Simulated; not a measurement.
# WTe₂: electron bands

WTe₂ (space group P6̄m2, No. 187); a = 3.495 Å and c = 17.386 Å. The bands below were taken from a PBEsol calculation by the program (a plane-wave cutoff of 420 eV and 9 × 9 × 2 k-points). Dots are the computed points. Zero is the top of the valence band.

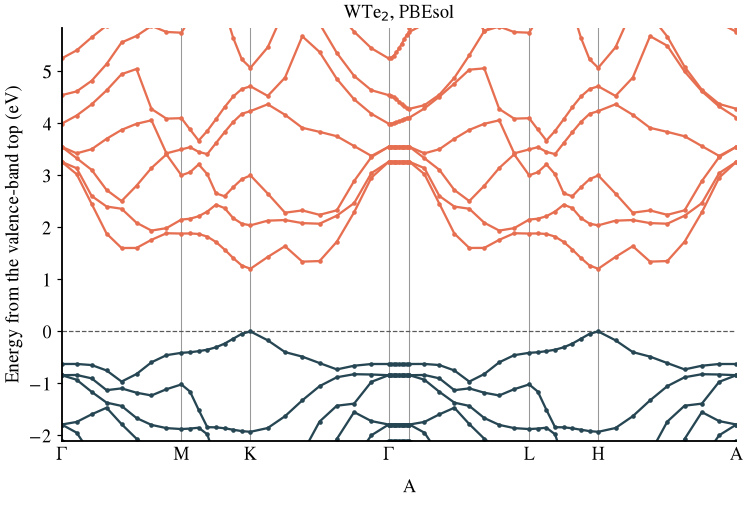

## Read from the plot

1. Where on the path does the valence band peak?
2. Where is the bottom of the conduction band?
3. Is the gap on this path direct, and how large is it?

## Answers

1. At K and H.
2. At K and H.
3. Direct, 1.21 eV.

PBEsol as a rule gives too small a gap, so the measured one is probably larger. No spin–orbit coupling is included, which for W and Te changes the bands noticeably. WTe₂ normally takes another structure (Pmn2₁).

Run times and hardware (PBEsol, Te2W, 3 atoms, k-mesh 9×9×2, cutoff 420 eV), all on 2 threads of Arm Neoverse V2, shared host:

| run | dense mesh | wall time |
| --- | --- | --- |
| cell relaxation | – | 16 s |
| SCF, dense-mesh levels and bands, from a saved state | 21×21×4 | 51 s |
